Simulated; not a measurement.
**Single-point calculation of Be**

The run: single-point calculation of Be (P6₃/mmc, 2 atoms in the cell). Method and program: DFT PBE, scalar-relativistic, plane waves, PAW, no spin polarisation.

The structure derives from an entry of the Crystallography Open Database. It belongs to a series of runs on one base structure; here: strain +0.025 along x and y, +0.000 along z, atoms carried along. Figures and captions count atoms from 1; the log counts them from 0 in places.

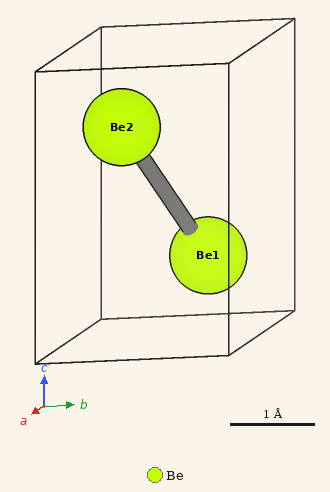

**Figure 1.** The structure as given in the input (ball-and-stick view of the cell of the calculation, seen slightly off an axis; atoms are numbered from 1 in the order of the input). An atom can appear more than once, as a periodic image.

**Input**
```yaml
crystal:
  lattice:
    - [2.3569895345, 0.0, 0.0]
    - [-1.1784947673, 2.0412128133, 0.0]
    - [0.0, 0.0, 3.6009]
  atoms:
    - { symbol: Be, position: [0.3333333333, 0.6666666667, 0.25] }
    - { symbol: Be, position: [0.6666666667, 0.3333333333, 0.75] }
basis:
  ecutwfc: 420
kpoints:
  mp_grid: { grid: [24, 24, 14] }
hamiltonian:
  xc: pbe
scf:
  occupations: { method: gaussian, width: 0.15 }
output:
  forces: true
  stress: true
  eigenvalues: true
  write_density: true
  write_potential: true
  elf: true
  volumetric_format: npy
```

Run as:
```bash
dft run input.yaml --threads 1 --pin off --max-ram 2560MiB --backend cpu --events-out ev --progress --plain --runs-dir out
```

**What the program printed**
```
Engine: dft, aarch64-unknown-linux-gnu
Pseudopotentials: kind: paw
Pseudopotential: Be, paw, valence charge 2, recommended cutoff 420 eV (normal), Be.paw
Functional definition: PBE
  parameter kappa = 0.804
  parameter beta = 0.06672455060314922
  exchange = pbe_x(kappa = kappa, mu = beta*pi^2/3)
  correlation = pbe_c(beta = beta)
Crystal: 2 atoms, lattice volume = 17.324 Å³
Basis set: ecut = 420 eV, 313 PW (Γ), exchange–correlation on 32×32×50 points (8 copies of the dense FFT grid, shifted against one another)
Bands: 6, of which v1, the nominal top of the filled ones, is band 2 counted from 1 (1 counted from 0)
Symmetry: 24 space group operations
Space group: P63/mmc (ITA 194), of the structure as read, at distance tolerance 2.6e-5 Å
k-points: 488 of 8064
Non-local potential: Be, projectors of the file, l = 0: 2, l = 1: 2, l = 2: 1
PAW form: soft (Blöchl's): semilocal exchange-correlation on the pseudo side does not see the compensation charge
PAW one-centre angular grid: Be, 110 points (default); XC on 64 Gauss nodes
Initial density: superposition of atomic densities (neutral atoms: chi_scale 0, normalization atom), corrected by the library's trained network
Initial wavefunctions: pseudopotential atomic-orbital guess
Functional: x = pbe(κ = 0.804, μ = 0.2195149727645171), c = pbe(β = 0.06672455060314922)
SCF iter   1: F=—  HF=-185.472948 eV  |F-HF|=—  |Δ(HF+E_count)|=         —  Δρ=5.97e-4  dr2=2.83e-5  ethr=1.77e-3  ⟨swp⟩=5.4  Hψ=25011  notcnv=0
preconditioner: auto → none  [metal: Δε(μ)=0.053 eV  Ē_g=12.015 eV  σ=0.150 eV  W_gap=0.20  n_scr=2 (ndim 8)  ℏωp=17.8 eV  f_vac=0.000  D(μ)=0.20/eV (n_scr^D=0)  sad-step TF]
SCF iter   2: F=—  HF=-185.472974 eV  |F-HF|=—  |Δ(HF+E_count)|=   2.62e-5  Δρ=3.59e-4  dr2=1.13e-5  ethr=7.08e-7  ⟨swp⟩=1.4  Hψ=7072  notcnv=0
iter 3 did not close the SCF: its close was put off for the readings that it lacked (scf_convergence_deferred on its scf_iter line)
SCF iter   3: F=-185.472967 eV  HF=-185.472967 eV  |F-HF|=8.00e-8  |Δ(HF+E_count)|=   7.21e-6  Δρ=1.77e-5  dr2=3.32e-8  ethr=2.82e-7  ⟨swp⟩=1.1  Hψ=2984  notcnv=0
iter 4 did not close the SCF: its close was put off for the readings that it lacked (scf_convergence_deferred on its scf_iter line)
SCF iter   4: F=-185.472967 eV  HF=-185.472967 eV  |F-HF|=4.79e-11  |Δ(HF+E_count)|=   9.10e-8  Δρ=2.15e-6  dr2=5.42e-10  ethr=8.31e-10  ⟨swp⟩=1.9  Hψ=3641  notcnv=0
iter 5 did not close the SCF: its close was put off for the readings that it lacked (scf_convergence_deferred on its scf_iter line)
SCF iter   5: F=-185.472967 eV  HF=-185.472967 eV  |F-HF|=9.66e-13  |Δ(HF+E_count)|=  1.96e-11  Δρ=4.19e-7  dr2=1.85e-11  ethr=1.35e-11  ⟨swp⟩=1.1  Hψ=2977  notcnv=0
SCF iter   6: F=-185.472967 eV  HF=-185.472967 eV  |F-HF|=5.68e-14  |Δ(HF+E_count)|=  1.25e-12  Δρ=1.47e-8  dr2=1.91e-14  ethr=1.00e-12  ⟨swp⟩=3.0  Hψ=9304  notcnv=0
SCF 1 converged in 6 iterations: F = -185.472967 eV  dr2 = 1.91e-14
  greatest PAW one-centre occupation: 0.342 electrons in one spin orbital (limit 2), on the Be atom at site 1 (counted from 0), in its partial waves of l = 0
SCF converged after 6 iterations
Free energy (F): -185.472967 eV
Harris-Foulkes:  -185.472967 eV  (|F-HF|=5.68e-14)
Internal energy: -185.470746 eV  (E = F + TS)
E sigma→0 (E₀):  -185.471856 eV
Entropy (-TS):   -0.002221 eV (-1.111 meV/atom)
Fermi energy:    7.208643 eV
--- Per-component energies (eV) ---
  E_band       = 10.031192
  E_kinetic    = 39.738038
  E_local      = 4.846509  (includes V_loc(G=0)·N_el)
  E_nonlocal   = 8.547168
  E_hartree    = 0.085614
  E_xc         = -38.736705
  E_vxc        = -40.543091  (∫ρ·V_xc dr)
  E_paw        = -118.999039  (= ΣΔE_a)
  E_vpaw       = -2.728660  (= ΣTr[D̂ρ^β])
  E_aug_tail   = -0.000001  (compensation charges beyond the density's cutoff)
  E_ewald      = -80.952329
  E_smearing   = -0.002221  (= −TS)
  E_closure    = -0.000000  (closes the sum)
  Σ components = -185.472967   (vs F -185.472967, Δ=0.00e0)
--- Forces (eV/Å), atoms counted from 1 ---
  atom   1  Be    -0.00000000     0.00000000     0.00000000
  atom   2  Be     0.00000000    -0.00000000     0.00000000
  max |Σ_I F_I| component: 7.40e-17 eV/Å
--- Stress (GPa, compression-positive) ---
      -11.459003      -0.000000       0.000000
        0.000000     -11.459003       0.000000
        0.000000       0.000000      -4.833390
  P = ⅓ Tr σ = -9.2505 GPa (-92.505 kbar)
--- Band table (eV; the first three rows and the last of 488) ---
  k-point 0: bands = ["-3.5442", "3.4491", "8.6298", "21.6146", "21.6146", "24.4470"]
  k-point 1: bands = ["-3.4998", "3.1634", "9.0159", "21.6548", "21.6548", "24.4342"]
  k-point 2: bands = ["-3.3667", "2.4827", "9.9967", "21.7737", "21.7737", "24.3899"]
  k-point 487: bands = ["6.1327", "6.1327", "7.6763", "7.6763", "12.7188", "12.7188"]
```

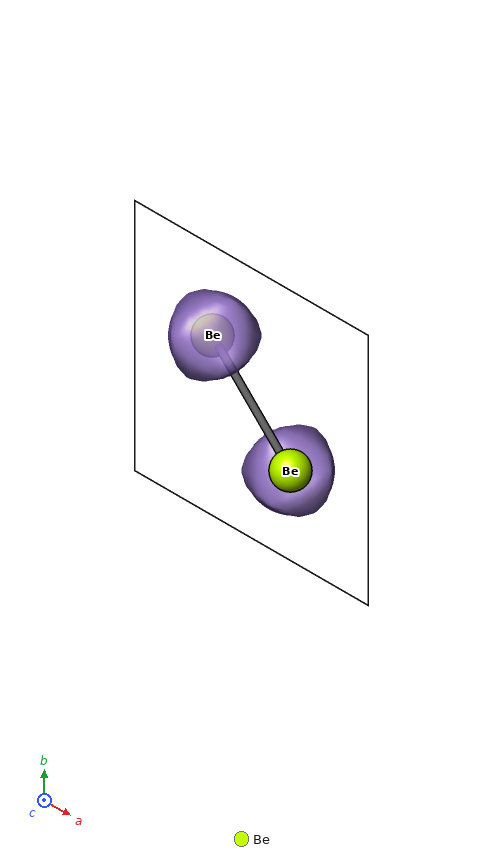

**Figure 2.** Isosurface of the electron localisation function at 0.7 (purple), seen along the c axis. Core shells and regions of very low density are left out. Sticks mark near contacts. The outline is the cell set on symmetry axes. Profiles from the grid: Be–Be (2.26 Å): the ELF peaks at about 0.65 between the atoms. Core electrons are frozen (PAW), so the fields are smoothed inside the atomic spheres.

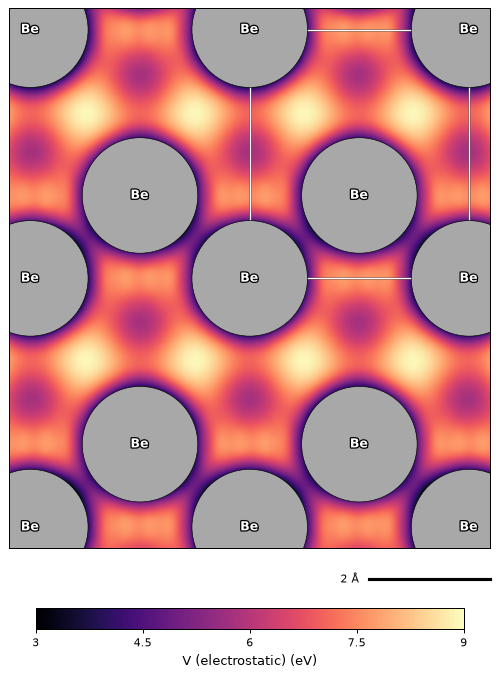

**Figure 3.** Electrostatic potential (local pseudopotential plus Hartree) felt by an electron on the (110) plane of the conventional cell. Grey discs, where drawn, cover atomic cores. Atoms in the plane: Be. Outside the cores the potential energy rises away from the atoms and is highest about 1.6 Å from the nearest atoms; outside the discs it spans about 5 eV, and its zero is arbitrary.

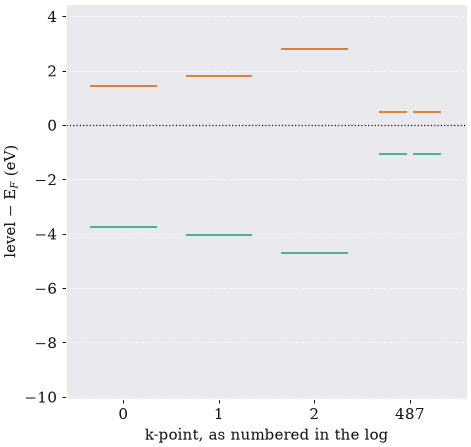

**Figure 4.** Kohn–Sham levels near the Fermi level (dotted) at the few k-points that the log prints; levels within 0.02 eV of each other stand side by side. The system is metallic on the full mesh.

**Summary**

| quantity | value |
| --- | --- |
| outcome | converged |
| space group (tolerance 0.01 Å) | P6₃/mmc (194) |
| electrons treated | 4 |
| free energy | −185.4730 eV |
| Fermi energy | 7.209 eV |
| gap on the k-point mesh | none (metallic) |
| pressure | −9.25 GPa |
| largest force (length of the vector) | under 0.001 eV/Å |
| hardware | 1 thread of Arm Neoverse V1, 24 GiB of memory available, shared host |
| wall time | 4.7 s |
| peak memory | 0.33 GiB |
